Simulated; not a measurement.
Run report: SnB$_{26}$N$_{27}$, field-gradient calculation (part 1 of 4)

- system: SnB$_{26}$N$_{27}$ (defect cell, 54 atoms in the cell)
- method: DFT, r2SCAN, plane-wave PAW, default files, scalar-relativistic, spin-polarised

It belongs to a series of runs on one base structure; here: Sn on a B site, charge +0, r2SCAN at the relaxed positions.

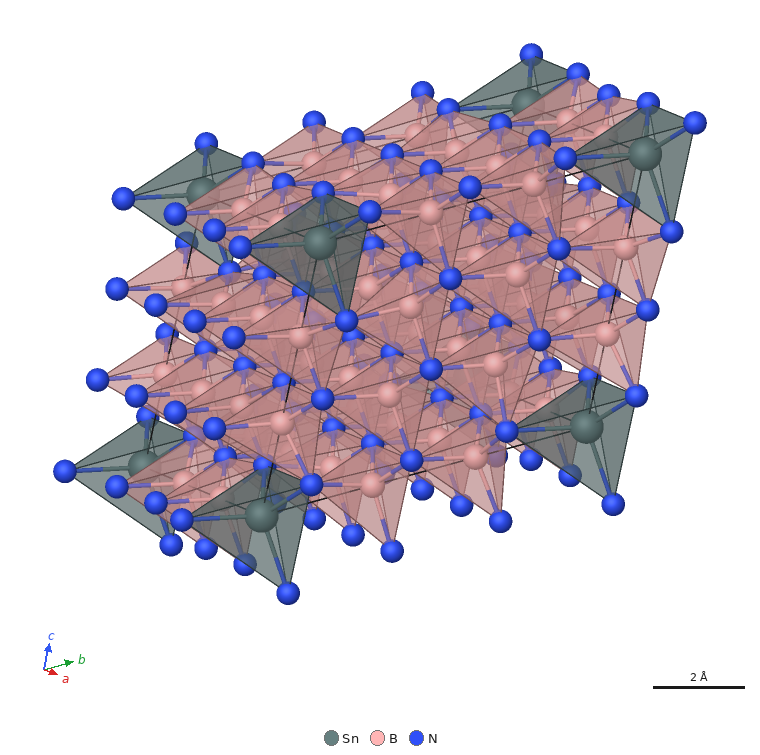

*The input geometry (polyhedral view of the cell of the calculation, seen slightly off an axis; polyhedra are completed across the faces of the cell).*

## Results in brief

```tsv
quantity	value
outcome	converged
electrons treated	227
free energy	−20555.6920 eV
Fermi energy	17.451 eV
net moment of the cell	0.37 μB
integrated absolute moment	0.38 μB
pressure	19.40 GPa
field gradient V_zz (10²¹ V/m²)	Sn 0.0216, B −0.45, B −0.45, B −0.45, B −0.0800, B −0.45, B −0.45, B −0.45 (the first 8 of 54 sites)
largest force (length of the vector)	0.411 eV/Å
hardware	4 threads of Intel Xeon @ 2.90GHz (Ice Lake), 64 GiB of memory available, shared host
wall time	2 min (CPU time 7.5 min)
peak memory	2.9 GiB
```

## Remarks

Warnings of the run: the field gradients leave out spin–orbit coupling; the state was not tested for a lower one.

## Input
```yaml
crystal:
  lattice:
    - [0.0, 5.4225, 5.4225]
    - [5.4225, 0.0, 5.4225]
    - [5.4225, 5.4225, 0.0]
  atoms:
    - { symbol: Sn, position: [2.8983e-06, 2.8983e-06, 0.0004219619], spin: 1.0 }
    - { symbol: B, position: [0.0012377921, 0.0012377921, 0.3406000689] }
    - { symbol: B, position: [0.0012262675, 0.0012262675, 0.6575736492] }
    - { symbol: B, position: [0.0012378252, 0.3403264814, 0.00150669] }
    - { symbol: B, position: [-0.0006500629, 0.3335500544, 0.3338468891] }
    - { symbol: B, position: [0.0012188425, 0.3402643077, 0.6575642465] }
    - { symbol: B, position: [0.0012285382, 0.657259226, 0.0015018822] }
    - { symbol: B, position: [0.0012217889, 0.6572452945, 0.3405717963] }
    - { symbol: B, position: [0.000412226, 0.6665304579, 0.6668089958] }
    - { symbol: B, position: [0.3403264814, 0.0012378252, 0.00150669] }
    - { symbol: B, position: [0.3335500544, -0.0006500629, 0.3338468891] }
    - { symbol: B, position: [0.3402643077, 0.0012188425, 0.6575642465] }
    - { symbol: B, position: [0.3335518828, 0.3335518828, -0.000360901] }
    - { symbol: B, position: [0.3335505199, 0.3335505199, 0.3338455509] }
    - { symbol: B, position: [0.3339615394, 0.3339615394, 0.6663219587] }
    - { symbol: B, position: [0.3402821779, 0.657249905, 0.0015001116] }
    - { symbol: B, position: [0.3339628604, 0.6660437411, 0.3342322987] }
    - { symbol: B, position: [0.3339599027, 0.6660362238, 0.6663172467] }
    - { symbol: B, position: [0.657259226, 0.0012285382, 0.0015018822] }
    - { symbol: B, position: [0.6572452945, 0.0012217889, 0.3405717963] }
    - { symbol: B, position: [0.6665304579, 0.000412226, 0.6668089958] }
    - { symbol: B, position: [0.657249905, 0.3402821779, 0.0015001116] }
    - { symbol: B, position: [0.6660437411, 0.3339628604, 0.3342322987] }
    - { symbol: B, position: [0.6660362238, 0.3339599027, 0.6663172467] }
    - { symbol: B, position: [0.6665280554, 0.6665280554, 0.0006870576] }
    - { symbol: B, position: [0.6660391094, 0.6660391094, 0.3342337418] }
    - { symbol: B, position: [0.6665254878, 0.6665254878, 0.6668095513] }
    - { symbol: "N", position: [0.0997314362, 0.0997314362, 0.0999820723] }
    - { symbol: "N", position: [0.083055403, 0.083055403, 0.4172814581] }
    - { symbol: "N", position: [0.099603883, 0.099603883, 0.7014335994] }
    - { symbol: "N", position: [0.0830536963, 0.4169706841, 0.0833443349] }
    - { symbol: "N", position: [0.0830583379, 0.4169232022, 0.4172556411] }
    - { symbol: "N", position: [0.0840159298, 0.4162073427, 0.7501770837] }
    - { symbol: "N", position: [0.0996495796, 0.7010123046, 0.0999149031] }
    - { symbol: "N", position: [0.0840200648, 0.7498972449, 0.416474188] }
    - { symbol: "N", position: [0.0840092057, 0.7498834664, 0.7501707815] }
    - { symbol: "N", position: [0.4169706841, 0.0830536963, 0.0833443349] }
    - { symbol: "N", position: [0.4169232022, 0.0830583379, 0.4172556411] }
    - { symbol: "N", position: [0.4162073427, 0.0840159298, 0.7501770837] }
    - { symbol: "N", position: [0.4169429325, 0.4169429325, 0.0833494949] }
    - { symbol: "N", position: [0.416673115, 0.416673115, 0.4169542474] }
    - { symbol: "N", position: [0.416671947, 0.416671947, 0.7502646411] }
    - { symbol: "N", position: [0.416201494, 0.7498950746, 0.0842934116] }
    - { symbol: "N", position: [0.4166710832, 0.7499853429, 0.4169525577] }
    - { symbol: "N", position: [0.4162090465, 0.7498814803, 0.7501706542] }
    - { symbol: "N", position: [0.7010123046, 0.0996495796, 0.0999149031] }
    - { symbol: "N", position: [0.7498972449, 0.0840200648, 0.416474188] }
    - { symbol: "N", position: [0.7498834664, 0.0840092057, 0.7501707815] }
    - { symbol: "N", position: [0.7498950746, 0.416201494, 0.0842934116] }
    - { symbol: "N", position: [0.7499853429, 0.4166710832, 0.4169525577] }
    - { symbol: "N", position: [0.7498814803, 0.4162090465, 0.7501706542] }
    - { symbol: "N", position: [0.7498867372, 0.7498867372, 0.0842880986] }
    - { symbol: "N", position: [0.7498874927, 0.7498874927, 0.4164829103] }
    - { symbol: "N", position: [0.7499991293, 0.7499991293, 0.7502716962] }
magnetization:
  spin_polarized: true
kpoints:
  mp_grid: { grid: [3, 3, 3] }
scf:
  occupations: { method: fermi_dirac, width: 0.01 }
hamiltonian:
  xc: r2scan
  pseudopotentials: { kind: paw }
output:
  forces: true
  stress: true
  populations: true
  efg:
    quadrupole_moments_barn: { Sn: -0.132, B: 0.04059, "N": 0.02044 }
    contact_densities: true
  write_density: true
  write_potential: true
  elf: true
  volumetric_format: npy
```

Command:
```bash
dft run input.yaml --threads 4 --pin off --max-ram 8192MiB --backend cpu --events-out ev --progress --plain --runs-dir out
```

## The program's output
```
Sn: output.efg is read without spin–orbit coupling, which moves field gradients at and beside such atoms by some per cent and up to a factor of two; PAW files take it under magnetization.noncollinear and magnetization.spin_orbit
Engine: dft, x86_64-unknown-linux-gnu
Pseudopotentials: kind: paw
Pseudopotential: Sn, paw, valence charge 14, recommended cutoff 500 eV (meta_gga), Sn.paw
Pseudopotential: B, paw, valence charge 3, recommended cutoff 500 eV (meta_gga), B.paw
Pseudopotential: N, paw, valence charge 5, recommended cutoff 500 eV (meta_gga), N.paw
Functional definition: r2SCAN
  parameter k0 = 0.174
  parameter k1 = 0.065
  parameter a1 = 4.9479
  exchange = r2scan_x(k0 = k0, k1 = k1, a1 = a1)
  correlation = r2scan_c
Crystal: 54 atoms, lattice volume = 318.881 Å³
Basis set: ecut = 500 eV, 7991 PW (Γ), exchange–correlation on 240×240×240 points (64 copies of the dense FFT grid, shifted against one another)
Bands: 168, of which v1, the nominal top of the filled ones, is band 114 counted from 1 (113 counted from 0)
Symmetry: 2 space group operations
Space group: Cm (ITA 8), of the structure as read, at distance tolerance 6.8e-5 Å
Magnetic group: BNS 8.32 (UNI 39), of the structure as read, at distance tolerance 6.8e-5 Å
k-points: 10 of 27 (time reversal used)
Non-local potential: Sn, projectors of the file, l = 0: 2, l = 1: 2, l = 2: 2, l = 3: 2
Non-local potential: B, projectors of the file, l = 0: 2, l = 1: 2, l = 2: 1
Non-local potential: N, projectors of the file, l = 0: 2, l = 1: 2, l = 2: 1
PAW form: soft (Blöchl's): semilocal exchange-correlation on the pseudo side does not see the compensation charge
PAW frozen core: Sn, regenerated for the run's functional (the file was generated under x = pbe(κ = 0.804, μ = 0.2195149727645171), c = pbe(β = 0.06672455060314922))
PAW frozen core: B, regenerated for the run's functional (the file was generated under x = pbe(κ = 0.804, μ = 0.2195149727645171), c = pbe(β = 0.06672455060314922))
PAW frozen core: N, regenerated for the run's functional (the file was generated under x = pbe(κ = 0.804, μ = 0.2195149727645171), c = pbe(β = 0.06672455060314922))
PAW one-centre angular grid: Sn, 590 points (default); XC on 249 of its mesh's 2787 points in the sphere
PAW one-centre angular grid: B, 302 points (default); XC on 160 Gauss nodes
PAW one-centre angular grid: N, 302 points (default); XC on 160 Gauss nodes
Initial density: superposition of atomic densities (chi_scale 0.1, normalization cell, long waves kept (reshape's long-wave potential 0.18 eV rms))
Starting moments: Σ|m| = 1 μB on 1 of 54 sites
Initial wavefunctions: pseudopotential atomic-orbital guess
Functional: x = r2scan, c = r2scan; τ floored in thin density (d = 2e-4 eV/Å³)
SCF iter   1: F=—  HF=-20563.918156 eV  |F-HF|=—  |Δ(HF+E_count)|=         —  Δρ=7.74e-2 (↑7.44e-2 ↓7.74e-2)  dr2=5.82e1  dr2_τ=3.64e0  dr2_m=6.41e-1  M=0.127 μB ∫|m|=0.148 μB  β_m=0.30  ethr=3.10e-3  ⟨swp⟩=6.0  Hψ=14809  notcnv=0  defer=514
preconditioner: auto → Resta (q_TF=auto, 2.578 Å⁻¹)  ε∞=3.5  [insulator: Δε(μ)=0.044 eV  Ē_g=19.858 eV  σ=0.010 eV  W_gap=0.58  n_scr=88 (ndim 8)  ℏωp=31.3 eV  f_vac=0.000  D(μ)=7.92/eV (n_scr^D=58)  ε∞_Penn≈3.5]
spin=Collinear: Resta preconditioning applied to the charge; magnetization (m = ρ↑ − ρ↓) channel mixes plain (no charge-response kernel on spin).
SCF iter   2: F=—  HF=-20556.745680 eV  |F-HF|=—  |Δ(HF+E_count)|=    7.17e0  Δρ=4.94e-2 (↑4.69e-2 ↓4.94e-2)  dr2=2.16e1  dr2_τ=2.09e-1  dr2_m=3.15e-1  M=0.343 μB ∫|m|=0.357 μB  β_m=0.30  ethr=3.10e-3  ⟨swp⟩=2.9  Hψ=6246  notcnv=0  defer=942  κ⁻¹=1.0e0(r=1)
SCF iter   3: F=—  HF=-20555.183370 eV  |F-HF|=—  |Δ(HF+E_count)|=    1.56e0  Δρ=2.26e-2 (↑2.12e-2 ↓2.26e-2)  dr2=3.10e0  dr2_τ=1.16e-1  dr2_m=1.57e-1  M=0.319 μB ∫|m|=0.330 μB  β_m=0.30  ethr=3.10e-3  ⟨swp⟩=3.0  Hψ=4948  notcnv=0  defer=942  κ⁻¹=1.4e-2(r=2)
SCF iter   4: F=—  HF=-20555.632068 eV  |F-HF|=—  |Δ(HF+E_count)|=   4.49e-1  Δρ=8.07e-3 (↑8.07e-3 ↓8.04e-3)  dr2=2.75e-1  dr2_τ=3.73e-3  dr2_m=7.84e-2  M=0.323 μB ∫|m|=0.330 μB  β_m=0.30  ethr=1.37e-3  ⟨swp⟩=2.0  Hψ=4016  notcnv=0  defer=950  κ⁻¹=5.4e-3(r=3)
SCF iter   5: F=—  HF=-20555.672503 eV  |F-HF|=—  |Δ(HF+E_count)|=   4.04e-2  Δρ=4.54e-3 (↑4.54e-3 ↓3.77e-3)  dr2=1.81e-2  dr2_τ=1.29e-3  dr2_m=3.93e-2  M=0.324 μB ∫|m|=0.329 μB  β_m=0.30  ethr=1.21e-4  ⟨swp⟩=2.5  Hψ=4518  notcnv=0  defer=950  κ⁻¹=1.0e-4(r=4)
SCF iter   6: F=—  HF=-20555.686478 eV  |F-HF|=—  |Δ(HF+E_count)|=   1.40e-2  Δρ=2.76e-3 (↑2.59e-3 ↓2.76e-3)  dr2=4.71e-3  dr2_τ=1.14e-4  dr2_m=1.96e-2  M=0.328 μB ∫|m|=0.332 μB  β_m=0.30  ethr=7.97e-6  ⟨swp⟩=3.0  Hψ=4952  notcnv=0  defer=950  κ⁻¹=1.5e-5(r=5)
SCF iter   7: F=—  HF=-20555.688261 eV  |F-HF|=—  |Δ(HF+E_count)|=   1.78e-3  Δρ=1.89e-3 (↑1.79e-3 ↓1.89e-3)  dr2=3.14e-4  dr2_τ=4.34e-5  dr2_m=9.78e-3  M=0.335 μB ∫|m|=0.337 μB  β_m=1.20  ethr=2.08e-6  ⟨swp⟩=2.0  Hψ=4724  notcnv=0  defer=950
Mixer restart at iter 7: flushing history
spin-set hold released at iteration 7 (site moments contracting): the magnetisation degrees of freedom join the quasi-Newton model from the next iteration; the mixer history was flushed
SCF iter   8: F=—  HF=-20555.688305 eV  |F-HF|=—  |Δ(HF+E_count)|=   4.44e-5  Δρ=4.51e-4 (↑4.51e-4 ↓4.05e-4)  dr2=1.36e-4  dr2_τ=5.78e-6  dr2_m=4.65e-4  M=0.361 μB ∫|m|=0.362 μB  β_m=1.20  ethr=1.38e-7  ⟨swp⟩=3.0  Hψ=5923  notcnv=0  defer=950  κ⁻¹=1.0e0(r=1)
SCF iter   9: F=—  HF=-20555.690241 eV  |F-HF|=—  |Δ(HF+E_count)|=   1.94e-3  Δρ=1.31e-4 (↑1.31e-4 ↓1.25e-4)  dr2=7.65e-5  dr2_τ=2.12e-6  dr2_m=3.82e-6  M=0.370 μB ∫|m|=0.371 μB  β_m=1.20  ethr=5.99e-8  ⟨swp⟩=2.0  Hψ=4685  notcnv=0  defer=950  κ⁻¹=3.6e-3(r=2)
SCF iter  10: F=—  HF=-20555.691642 eV  |F-HF|=—  |Δ(HF+E_count)|=   1.40e-3  Δρ=7.24e-5 (↑7.14e-5 ↓7.24e-5)  dr2=2.15e-5  dr2_τ=6.19e-7  dr2_m=1.19e-6  M=0.376 μB ∫|m|=0.378 μB  β_m=1.20  ethr=3.37e-8  ⟨swp⟩=2.0  Hψ=5492  notcnv=0  defer=950  κ⁻¹=7.1e-4(r=3)
SCF iter  11: F=—  HF=-20555.691945 eV  |F-HF|=—  |Δ(HF+E_count)|=   3.03e-4  Δρ=3.01e-5 (↑3.01e-5 ↓2.74e-5)  dr2=3.59e-6  dr2_τ=1.08e-7  dr2_m=2.70e-7  M=0.376 μB ∫|m|=0.378 μB  β_m=1.20  ethr=9.46e-9  ⟨swp⟩=2.0  Hψ=4727  notcnv=0  defer=950  κ⁻¹=1.6e-4(r=4)
SCF iter  12: F=—  HF=-20555.691973 eV  |F-HF|=—  |Δ(HF+E_count)|=   2.85e-5  Δρ=9.94e-6 (↑9.42e-6 ↓9.94e-6)  dr2=7.04e-7  dr2_τ=1.15e-8  dr2_m=1.74e-8  M=0.374 μB ∫|m|=0.376 μB  β_m=1.20  ethr=1.58e-9  ⟨swp⟩=2.0  Hψ=4730  notcnv=0  defer=950  κ⁻¹=3.0e-5(r=5)
SCF iter  13: F=—  HF=-20555.691973 eV  |F-HF|=—  |Δ(HF+E_count)|=   3.49e-7  Δρ=3.25e-6 (↑2.67e-6 ↓3.25e-6)  dr2=6.91e-8  dr2_τ=1.22e-9  dr2_m=7.52e-9  M=0.373 μB ∫|m|=0.375 μB  β_m=1.20  ethr=4.41e-11  ⟨swp⟩=20.4  Hψ=31096  notcnv=0  κ⁻¹=4.5e-6(r=6)
SCF iter  14: F=—  HF=-20555.691973 eV  |F-HF|=—  |Δ(HF+E_count)|=   4.12e-7  Δρ=1.60e-6 (↑1.60e-6 ↓1.50e-6)  dr2=1.30e-8  dr2_τ=2.92e-10  dr2_m=1.56e-9  M=0.373 μB ∫|m|=0.375 μB  β_m=1.20  ethr=3.04e-11  ⟨swp⟩=8.1  Hψ=16804  notcnv=0  κ⁻¹=7.5e-7(r=7)
SCF iter  15: F=—  HF=-20555.691974 eV  |F-HF|=—  |Δ(HF+E_count)|=   3.20e-7  Δρ=8.82e-7 (↑8.82e-7 ↓7.29e-7)  dr2=3.55e-9  dr2_τ=7.46e-11  dr2_m=1.54e-10  M=0.373 μB ∫|m|=0.375 μB  β_m=1.20  ethr=5.71e-12  ⟨swp⟩=7.8  Hψ=16756  notcnv=0  κ⁻¹=1.0e-7(r=8)
SCF iter  16: F=-20555.691974 eV  HF=-20555.691974 eV  |F-HF|=5.36e-9  |Δ(HF+E_count)|=   1.03e-7  Δρ=3.26e-7 (↑3.26e-7 ↓2.98e-7)  dr2=4.99e-10  dr2_τ=1.57e-11  dr2_m=5.38e-11  M=0.373 μB ∫|m|=0.375 μB  ethr=1.56e-12  ⟨swp⟩=7.0  Hψ=15547  notcnv=0
SCF 1 converged in 16 iterations: F = -20555.691974 eV  dr2 = 4.99e-10
  greatest PAW one-centre occupation: 0.994 electrons in one spin orbital (limit 2), on the Sn atom at site 0 (counted from 0), in its partial waves of l = 2
```

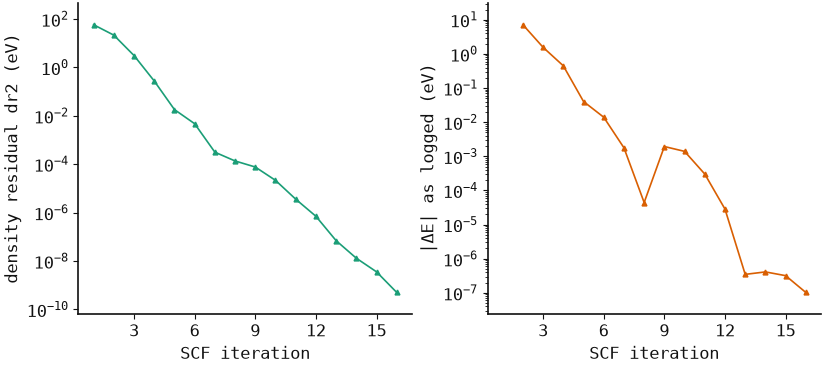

*Convergence of the self-consistent field: density residual dr2 and size of the energy change against the SCF iteration.*

The residual falls at every step.

```
this state was not tested for a lower state beside it, because the mixer in use, unlike msr1, does not test its closes by its own steps (another_mixer; see scf.mixing.algorithm and scf.lower_state_search)
SCF converged after 16 iterations
Magnetization: 0.3735 μB (113.6867 up, 113.3133 down)
Absolute magnetization: 0.3760 μB (∫|ρ↑−ρ↓|, with the PAW one-centre terms)
Spin contamination: 0.0001 ħ² per cell (⟨S²⟩ above its minimum at these occupations)
Per-site moments (μB) at R_I (Å): [(0.004390460641857212, 0.772230958329149), (0.0019745056639592093, 0.6207636281803018), (0.0019653292839126287, 0.6207022009652612), (0.0019729299502089267, 0.6207161240077151), (0.002251042779708862, 0.644061996370033), (0.001967538664604337, 0.6207437784434294), (0.001967932967873573, 0.6206932713067852), (0.0019717031941609894, 0.6207777601665438), (0.002542655844396653, 0.6465085301505961), (0.00197292995020884, 0.6207161240077151), (0.002251042779708786, 0.644061996370033), (0.001967538664604284, 0.6207437784434294), (0.00225046555682985, 0.6440874709661502), (0.002252080563519883, 0.64403433938667), (0.0016763834328948183, 0.6440630940420418), (0.0019702875623327583, 0.6207394652135467), (0.0016774092720541667, 0.6440800733271673), (0.0016752817509215583, 0.6440651493928709), (0.0019679329678734827, 0.6206932713067852), (0.001971703194160923, 0.6207777601665438), (0.002542655844396577, 0.6465085301505961), (0.0019702875623327865, 0.6207394652135467), (0.0016774092720541695, 0.6440800733271673), (0.0016752817509215641, 0.6440651493928709), (0.0025403531893693565, 0.6465256593043777), (0.0016763195815329307, 0.6440748105494505), (0.0025462018465108854, 0.6465205865747679), (0.0028472305442016834, 0.6294367637114949), (0.00125719472959663, 0.6207022009652612), (0.002806213830196468, 0.6293893504929039), (0.0012567732939180417, 0.6206932713067852), (0.0012581953053213454, 0.6207437784434294), (0.0011495206027383735, 0.6455692957491886), (0.0028233886394590396, 0.6293601648718204), (0.0011500823060826262, 0.645562064699478), (0.0011493956306663736, 0.645582405223043), (0.0012567732939180458, 0.6206932713067852), (0.00125819530532135, 0.6207437784434294), (0.00114952060273835, 0.6455692957491886), (0.0012576586746545937, 0.6207394652135467), (0.0009120927735465545, 0.64403433938667), (0.000912077051677555, 0.6440630940420418), (0.0011506057118442384, 0.6455519941885747), (0.0009121092496200723, 0.644061996370033), (0.0011484846892130432, 0.6455749407670568), (0.002823388639459023, 0.6293601648718204), (0.0011500823060826139, 0.645562064699478), (0.0011493956306663443, 0.645582405223043), (0.00115060571184425, 0.6455519941885747), (0.0009121092496200856, 0.644061996370033), (0.0011484846892130605, 0.6455749407670568), (0.0011501918916900975, 0.6455693255889665), (0.0011486583245123095, 0.6455700958095916), (0.0018036335542032911, 0.6467606042472622)]
Free energy (F): -20555.691974 eV
Harris-Foulkes:  -20555.691974 eV  (|F-HF|=5.36e-9)
Internal energy: -20555.689608 eV  (E = F + TS)
E sigma→0 (E₀):  -20555.690791 eV
Entropy (-TS):   -0.002365 eV (-0.044 meV/atom)
Fermi energy:    17.451072 eV
--- Per-component energies (eV) ---
  E_band       = 681.837139
  E_kinetic    = 5215.218876
  E_local      = -5414.873716  (includes V_loc(G=0)·N_el)
  E_nonlocal   = 1475.964184
  E_hartree    = 1872.726278
  E_xc         = -2849.058792
  E_vxc        = -3532.395790  (∫ρ·V_xc dr)
  E_paw        = -9746.471498  (= ΣΔE_a)
  E_vpaw       = -1001.859363  (= ΣTr[D̂ρ^β])
  E_aug_tail   = 0.000479  (compensation charges beyond the density's cutoff)
  E_vtau       = 194.330299  (kinetic-family band-sum trace: ∫τ·v_τ [+ j·A + Jᵃ·Aᵃ] dr)
  E_ewald      = -11108.653003
  E_core_change = -0.542417  (= ΣΔE_core)
  E_smearing   = -0.002365  (= −TS)
  E_closure    = -0.000000  (closes the sum)
  Σ components = -20555.691974   (vs F -20555.691974, Δ=0.00e0)
```
